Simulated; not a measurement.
# Magnetic state of CoPd3 from several starts

Aim: find out whether CoPd3 carries moments, and which collinear order costs least.

Program: an electronic-structure code. Level of theory: PBEsol; plane-wave spin-polarised DFT, collinear, default PAW files, self-consistent single point. Results are calculated unless marked as measured.

### 1. The structure

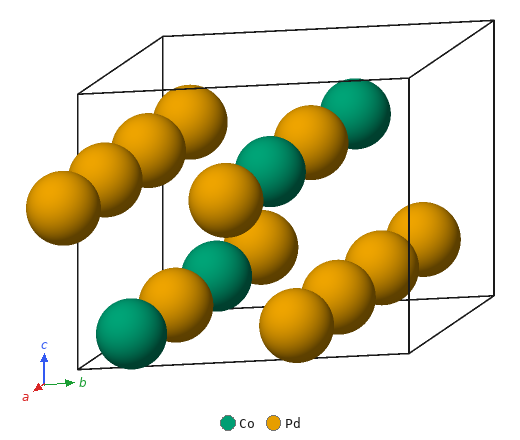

The cell as given, slightly off an axis (cobalt teal, palladium orange). 2×1×1 cells are drawn.

### 2. Order 1, typed as ferro ++

A self-consistent run from these starting moments shows which magnetic state they lead to.

All moments start parallel, the simplest order.

File input.yaml:

```yaml
crystal:
  lattice:
    - [5.4929139719, 0.0, 0.0]
    - [-2.746456986, 4.7570030405, 0.0]
    - [0.0, 0.0, 4.465216]
  atoms:
    - { symbol: Co, position: [0.66666667, 0.33333333, 0.25], spin: 2.0 }
    - { symbol: Co, position: [0.33333333, 0.66666667, 0.75], spin: 2.0 }
    - { symbol: Pd, position: [0.339552, 0.169776, 0.75] }
    - { symbol: Pd, position: [0.830224, 0.169776, 0.75] }
    - { symbol: Pd, position: [0.830224, 0.660448, 0.75] }
    - { symbol: Pd, position: [0.660448, 0.830224, 0.25] }
    - { symbol: Pd, position: [0.169776, 0.830224, 0.25] }
    - { symbol: Pd, position: [0.169776, 0.339552, 0.25] }
magnetization:
  spin_polarized: true
kpoints:
  mp_grid: { grid: [10, 10, 10] }
hamiltonian:
  xc: pbesol
scf:
  occupations: { method: fermi_dirac, width: 0.05 }
  lower_state_search: "off"
checkpoint:
  write: ground.run
  compress: false
  write_wavefunctions: false
  write_every: 100000
```

Command:

```sh
> dft run input.yaml --threads 4 --pin off --max-ram 8192MiB --backend cpu --events-out ev --progress --plain --runs-dir out
```

Numbers of over 12 decimals in the logs are rounded to 6 here.

What it wrote:

```text
Engine: dft, aarch64-unknown-linux-gnu
Pseudopotentials: kind: paw
Pseudopotential: Co, paw, valence charge 17, recommended cutoff 420 eV (normal), Co.paw
Pseudopotential: Pd, paw, valence charge 18, recommended cutoff 420 eV (normal), Pd.paw
Functional definition: PBEsol
  exchange = pbesol_x
  correlation = pbesol_c
Crystal: 8 atoms, lattice volume = 116.675 Å³
Basis set: ecut = 420 eV, 2301 PW (Γ)
Bands: 88, of which v1, the nominal top of the filled ones, is band 71 counted from 1 (70 counted from 0)
Symmetry: 24 space group operations
Space group: P63/mmc (ITA 194), of the structure as read, at distance tolerance 4.9e-5 Å
Magnetic group: BNS 194.263 (UNI 1493), of the structure as read, at distance tolerance 4.9e-5 Å
k-points: 84 of 1000
Non-local potential: Co, projectors of the file, l = 0: 3, l = 1: 2, l = 2: 3, l = 3: 1
Non-local potential: Pd, projectors of the file, l = 0: 2, l = 1: 2, l = 2: 2, l = 3: 1
PAW form: soft (Blöchl's): semilocal exchange-correlation on the pseudo side does not see the compensation charge
PAW frozen core: Co, regenerated for the run's functional, and the local potential with it (the file was generated under x = pbe(κ = 0.804, μ = 0.219515), c = pbe(β = 0.066725))
PAW frozen core: Pd, regenerated for the run's functional, and the local potential with it (the file was generated under x = pbe(κ = 0.804, μ = 0.219515), c = pbe(β = 0.066725))
PAW one-centre angular grid: Co, 590 points (default); XC on 64 Gauss nodes
PAW one-centre angular grid: Pd, 590 points (default); XC on 64 Gauss nodes
Initial density: superposition of atomic densities (chi_scale 0.1, normalization cell)
Starting moments: Σ|m| = 4 μB on 2 of 8 sites
Initial wavefunctions: pseudopotential atomic-orbital guess
Functional: x = pbesol(κ = 0.804, μ = 0.123457), c = pbesol(β = 0.046)
SCF iter   1: F=—  HF=-51653.495141 eV  |F-HF|=—  |Δ(HF+E_count)|=         —  Δρ=3.00e-1 (↑1.41e-1 ↓3.00e-1)  dr2=2.48e2  dr2_m=1.16e1  M=0.523 μB ∫|m|=0.588 μB  β_m=0.30  ethr=3.10e-3  ⟨swp⟩=6.0  Hψ=52182  notcnv=0  defer=177
preconditioner: auto → Kerker (q_TF=auto, 2.819 Å⁻¹)  [metal: Δε(μ)=0.002 eV  Ē_g=8.375 eV  σ=0.050 eV  W_gap=0.01  n_scr=46 (ndim 8)  ℏωp=30.4 eV  f_vac=0.000  D(μ)=12.92/eV (n_scr^D=162)]
spin=Collinear: Kerker preconditioning applied to the charge; magnetization (m = ρ↑ − ρ↓) channel mixes plain (no charge-response kernel on spin).
SCF iter   2: F=—  HF=-51633.712885 eV  |F-HF|=—  |Δ(HF+E_count)|=    1.98e1  Δρ=2.61e-1 (↑1.05e-1 ↓2.61e-1)  dr2=9.67e1  dr2_m=7.44e0  M=6.659 μB ∫|m|=6.724 μB  β_m=1.00  ethr=3.10e-3  ⟨swp⟩=3.2  Hψ=33584  notcnv=0  defer=1124
SCF iter   3: F=—  HF=-51626.652689 eV  |F-HF|=—  |Δ(HF+E_count)|=    7.06e0  Δρ=1.76e-1 (↑5.95e-2 ↓1.76e-1)  dr2=4.73e1  dr2_m=1.11e1  M=3.213 μB ∫|m|=3.418 μB  β_m=0.30  ethr=3.10e-3  ⟨swp⟩=3.0  Hψ=31963  notcnv=0  defer=1014
SCF iter   4: F=—  HF=-51626.843331 eV  |F-HF|=—  |Δ(HF+E_count)|=   1.91e-1  Δρ=1.65e-1 (↑5.85e-2 ↓1.65e-1)  dr2=4.75e1  dr2_m=3.58e0  M=7.032 μB ∫|m|=7.275 μB  β_m=1.00  ethr=3.10e-3  ⟨swp⟩=2.5  Hψ=25331  notcnv=0  defer=1193
SCF iter   5: F=—  HF=-51624.354284 eV  |F-HF|=—  |Δ(HF+E_count)|=    2.49e0  Δρ=1.48e-1 (↑3.79e-2 ↓1.48e-1)  dr2=1.57e1  dr2_m=8.86e0  M=4.564 μB ∫|m|=4.840 μB  β_m=0.30  ethr=3.10e-3  ⟨swp⟩=2.3  Hψ=28663  notcnv=0  defer=1172
SCF iter   6: F=—  HF=-51624.664779 eV  |F-HF|=—  |Δ(HF+E_count)|=   3.10e-1  Δρ=3.01e-2 (↑3.00e-2 ↓3.01e-2)  dr2=3.98e0  dr2_m=2.57e-2  M=6.398 μB ∫|m|=6.693 μB  β_m=1.00  ethr=3.10e-3  ⟨swp⟩=2.0  Hψ=18178  notcnv=0  defer=1229
SCF iter   7: F=—  HF=-51624.855994 eV  |F-HF|=—  |Δ(HF+E_count)|=   1.91e-1  Δρ=1.91e-2 (↑1.91e-2 ↓7.26e-3)  dr2=2.29e-1  dr2_m=1.76e-1  M=6.236 μB ∫|m|=6.577 μB  β_m=0.30  ethr=2.81e-3  ⟨swp⟩=1.9  Hψ=14327  notcnv=0  defer=1228
SCF iter   8: F=—  HF=-51625.018126 eV  |F-HF|=—  |Δ(HF+E_count)|=   1.62e-1  Δρ=1.59e-2 (↑1.29e-2 ↓1.59e-2)  dr2=8.83e-3  dr2_m=2.22e-1  M=6.184 μB ∫|m|=6.544 μB  β_m=0.30  ethr=1.61e-4  ⟨swp⟩=2.0  Hψ=22934  notcnv=0  defer=1228
Mixer restart at iter 8: flushing history
spin-set hold released at iteration 8 (site moments contracting): the magnetisation degrees of freedom join the quasi-Newton model from the next iteration; the mixer history was flushed
SCF iter   9: F=—  HF=-51625.105677 eV  |F-HF|=—  |Δ(HF+E_count)|=   8.76e-2  Δρ=1.04e-2 (↑8.92e-3 ↓1.04e-2)  dr2=2.50e-3  dr2_m=9.90e-2  M=6.230 μB ∫|m|=6.609 μB  β_m=0.63  ethr=6.22e-6  ⟨swp⟩=2.0  Hψ=22992  notcnv=0  defer=1228
SCF iter  10: F=—  HF=-51625.201452 eV  |F-HF|=—  |Δ(HF+E_count)|=   9.58e-2  Δρ=6.57e-3 (↑1.58e-3 ↓6.57e-3)  dr2=6.46e-2  dr2_m=8.66e-3  M=6.300 μB ∫|m|=6.742 μB  β_m=0.52  ethr=1.76e-6  ⟨swp⟩=3.0  Hψ=30579  notcnv=0  defer=1222
SCF iter  11: F=—  HF=-51625.201674 eV  |F-HF|=—  |Δ(HF+E_count)|=   2.22e-4  Δρ=7.51e-3 (↑1.32e-3 ↓7.51e-3)  dr2=6.22e-2  dr2_m=1.55e-2  M=6.368 μB ∫|m|=6.817 μB  β_m=0.58  ethr=1.76e-6  ⟨swp⟩=2.1  Hψ=27435  notcnv=0  defer=1217
SCF iter  12: F=—  HF=-51625.201547 eV  |F-HF|=—  |Δ(HF+E_count)|=   1.27e-4  Δρ=5.63e-3 (↑8.29e-4 ↓5.63e-3)  dr2=3.82e-2  dr2_m=7.93e-3  M=6.372 μB ∫|m|=6.833 μB  β_m=0.79  ethr=1.76e-6  ⟨swp⟩=1.5  Hψ=15418  notcnv=0  defer=1217
SCF iter  13: F=—  HF=-51625.200571 eV  |F-HF|=—  |Δ(HF+E_count)|=   9.76e-4  Δρ=1.33e-3 (↑2.28e-4 ↓1.33e-3)  dr2=2.24e-3  dr2_m=4.15e-4  M=6.363 μB ∫|m|=6.835 μB  β_m=0.58  ethr=1.76e-6  ⟨swp⟩=2.0  Hψ=17630  notcnv=0  defer=1217
SCF iter  14: F=—  HF=-51625.200511 eV  |F-HF|=—  |Δ(HF+E_count)|=   6.01e-5  Δρ=3.74e-4 (↑5.62e-5 ↓3.74e-4)  dr2=1.86e-4  dr2_m=2.97e-5  M=6.358 μB ∫|m|=6.833 μB  β_m=0.79  ethr=1.58e-6  ⟨swp⟩=1.0  Hψ=13589  notcnv=0  defer=1217
SCF iter  15: F=—  HF=-51625.200518 eV  |F-HF|=—  |Δ(HF+E_count)|=   6.78e-6  Δρ=3.58e-4 (↑4.89e-5 ↓3.58e-4)  dr2=1.83e-4  dr2_m=2.58e-5  M=6.359 μB ∫|m|=6.833 μB  β_m=0.90  ethr=1.31e-7  ⟨swp⟩=1.0  Hψ=13567  notcnv=0  defer=1217
SCF iter  16: F=—  HF=-51625.200510 eV  |F-HF|=—  |Δ(HF+E_count)|=   7.10e-6  Δρ=1.83e-5 (↑9.11e-6 ↓1.83e-5)  dr2=6.77e-7  dr2_m=2.55e-8  M=6.360 μB ∫|m|=6.835 μB  β_m=0.45  ethr=1.29e-7  ⟨swp⟩=1.0  Hψ=13567  notcnv=0  defer=1217
SCF iter  17: F=—  HF=-51625.200508 eV  |F-HF|=—  |Δ(HF+E_count)|=   2.86e-6  Δρ=8.24e-6 (↑1.14e-6 ↓8.24e-6)  dr2=8.06e-8  dr2_m=1.67e-8  M=6.360 μB ∫|m|=6.836 μB  β_m=0.62  ethr=7.04e-11  ⟨swp⟩=2.0  Hψ=36895  notcnv=0
SCF iter  18: F=-51625.200508 eV  HF=-51625.200508 eV  |F-HF|=3.22e-8  |Δ(HF+E_count)|=   4.38e-9  Δρ=5.71e-6 (↑6.70e-7 ↓5.71e-6)  dr2=4.17e-8  dr2_m=7.53e-9  M=6.360 μB ∫|m|=6.835 μB  ethr=5.68e-11  ⟨swp⟩=1.0  Hψ=29023  notcnv=0
SCF 1 converged in 18 iterations: F = -51625.200508 eV  dr2 = 4.17e-8
  greatest PAW one-centre occupation: 1.002 electrons in one spin orbital (limit 2), on the Co atom at site 1 (counted from 0), in its partial waves of l = 1
SCF converged after 18 iterations
Magnetization: 6.3605 μB (74.1802 up, 67.8198 down)
Absolute magnetization: 6.8356 μB (∫|ρ↑−ρ↓|, with the PAW one-centre terms)
Spin contamination: 0.1677 ħ² per cell (⟨S²⟩ above its minimum at these occupations)
Per-site moments (μB) at R_I (Å): [(2.183804, 1.122572), (2.183804, 1.122572), (0.366659, 1.111778), (0.366659, 1.111778), (0.366659, 1.111778), (0.366659, 1.111778), (0.366659, 1.111778), (0.366659, 1.111778)]
Free energy (F): -51625.200508 eV
Harris-Foulkes:  -51625.200508 eV  (|F-HF|=3.22e-8)
Internal energy: -51625.103501 eV  (E = F + TS)
E sigma→0 (E₀):  -51625.152004 eV
Entropy (-TS):   -0.097007 eV (-12.126 meV/atom)
Fermi energy:    18.345528 eV
--- Per-component energies (eV) ---
  E_band       = -1494.485226
  E_kinetic    = 3971.336798
  E_local      = -16896.989818  (includes V_loc(G=0)·N_el)
  E_nonlocal   = 2233.153271
  E_hartree    = 6908.882108
  E_xc         = -1315.330859
  E_vxc        = -1667.675001  (∫ρ·V_xc dr)
  E_paw        = -25075.118363  (= ΣΔE_a)
  E_vpaw       = -2952.082536  (= ΣTr[D̂ρ^β])
  E_aug_tail   = 0.001380  (compensation charges beyond the density's cutoff)
  E_ewald      = -21453.230001
  E_core_change = 2.191983  (= ΣΔE_core)
  E_smearing   = -0.097007  (= −TS)
  E_closure    = 0.000000  (closes the sum)
  Σ components = -51625.200508   (vs F -51625.200508, Δ=0.00e0)
```

It took 44 s on 4 threads of Arm Neoverse V1, shared host; peak memory 1.3 GiB; 2.9 min of CPU time.

In the SCF lines HF is the Harris–Foulkes energy and dr2 the Hartree energy of the density residual, in eV; the loop may stop once dr2 is under the threshold and the program's other checks hold. Hψ counts applications of the Hamiltonian.

Site moment by atom:

```tsv
atom	site moment (μB)
Co1	2.18
Co2	2.18
Pd3	0.37
Pd4	0.37
Pd5	0.37
Pd6	0.37
Pd7	0.37
Pd8	0.37
```

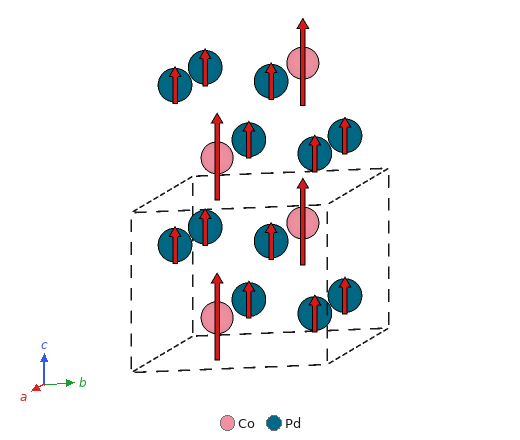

Site moment as arrows, the longest 2.18 μB. Up and down stand for the sign. Arrows give size and sign along the axis of quantisation, drawn up and down the page. Each arrow also spans its atom, so small moments look longer than they are. 1×1×2 cells are drawn.

The run ends ferromagnetic, with moments up to 2.18 μB.

### 3. Start 2: antiferro +−

Opposed moments come next; the k mesh has the same density, so that energies compare.

Edit input.yaml of step 2 so:

```diff
@@ -7,3 +7,3 @@
     - { symbol: Co, position: [0.66666667, 0.33333333, 0.25], spin: 2.0 }
-    - { symbol: Co, position: [0.33333333, 0.66666667, 0.75], spin: 2.0 }
+    - { symbol: Co, position: [0.33333333, 0.66666667, 0.75], spin: -2.0 }
     - { symbol: Pd, position: [0.339552, 0.169776, 0.75] }
```

What it wrote:

```text
[...]
Crystal: 8 atoms, lattice volume = 116.675 Å³
Basis set: ecut = 420 eV, 2301 PW (Γ)
Bands: 88, of which v1, the nominal top of the filled ones, is band 71 counted from 1 (70 counted from 0)
Symmetry: 12 space group operations
[...]
k-points: 84 of 1000 (time reversal used)
[...]
Starting moments: Σ|m| = 4 μB on 2 of 8 sites
Starting magnetic order: antiferromagnet; an inversion exchanges its spin sublattices: spin-degenerate at every k-point
[...]
SCF iter   1: F=—  HF=-51653.503840 eV  |F-HF|=—  |Δ(HF+E_count)|=         —  Δρ=2.34e-1 (↑2.34e-1 ↓2.34e-1)  dr2=2.48e2  dr2_m=1.15e1  M=-0.000 μB ∫|m|=0.520 μB  β_m=0.30  ethr=3.10e-3  ⟨swp⟩=6.0  Hψ=52068  notcnv=0  defer=193
[...]
SCF iter  24: F=-51624.942960 eV  HF=-51624.942960 eV  |F-HF|=5.51e-8  |Δ(HF+E_count)|=  5.60e-10  Δρ=5.60e-6 (↑5.60e-6 ↓2.98e-6)  dr2=6.20e-8  dr2_m=6.65e-9  M=0.000 μB ∫|m|=5.091 μB  ethr=7.04e-11  ⟨swp⟩=1.0  Hψ=28988  notcnv=0
SCF 1 converged in 24 iterations: F = -51624.942960 eV  dr2 = 6.20e-8
[...]
SCF converged after 24 iterations
Magnetization: 0.0000 μB (71.0000 up, 71.0000 down)
Absolute magnetization: 5.0831 μB (∫|ρ↑−ρ↓|, with the PAW one-centre terms)
[...]
Per-site moments (μB) at R_I (Å): [(2.177344, 1.122572), (-2.177315, 1.122572), (0.043581, 1.111778), (0.043581, 1.111778), (0.043581, 1.111778), (-0.043579, 1.111778), (-0.043579, 1.111778), (-0.043579, 1.111778)]
Free energy (F): -51624.942960 eV
[...]
Internal energy: -51624.809139 eV  (E = F + TS)
E sigma→0 (E₀):  -51624.876049 eV
Entropy (-TS):   -0.133821 eV (-16.728 meV/atom)
Fermi energy:    18.299534 eV
[...]
```

Elapsed: 97 s, on 4 threads; peak memory 1.3 GiB; 6.4 min of CPU time.

Site moment by atom:

```tsv
atom	site moment (μB)
Co1	2.18
Co2	-2.18
Pd3	0.04
Pd4	0.04
Pd5	0.04
Pd6	-0.04
Pd7	-0.04
Pd8	-0.04
```

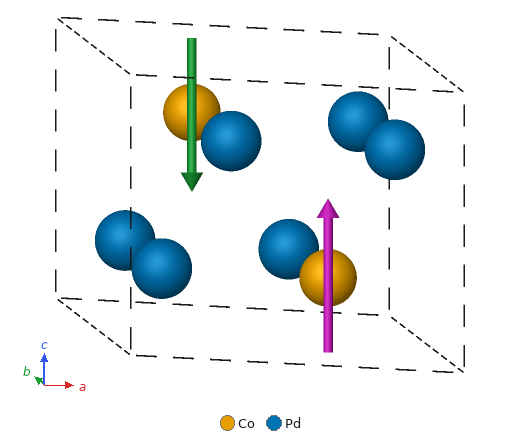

Site moment as arrows, the longest 2.18 μB. Up and down stand for the sign. Arrows give size and sign along the axis of quantisation, drawn up and down the page. The two directions have two colours.

The run ends antiferromagnetic, with moments up to 2.18 μB, 32.2 meV an atom above the first run in free energy.

(Part 1 of 2 ends here.)

[Logs and program files are shortened in this print: banners, set-up blocks, solver, clock and traceback lines can be left out without a mark of their own.]

[Logs are printed without paths, hosts, clocks, repeated set-up lines and the standing remarks that a program may print on its own settings, such as how far it seeks lower states.]

[Hosts, paths, dates, database ids (printed as entryN), source tags and the programs' standing remarks are cut or masked in the printed files.]

[Where a cell is said to come from a database of computed structures, the database is the Materials Project.]
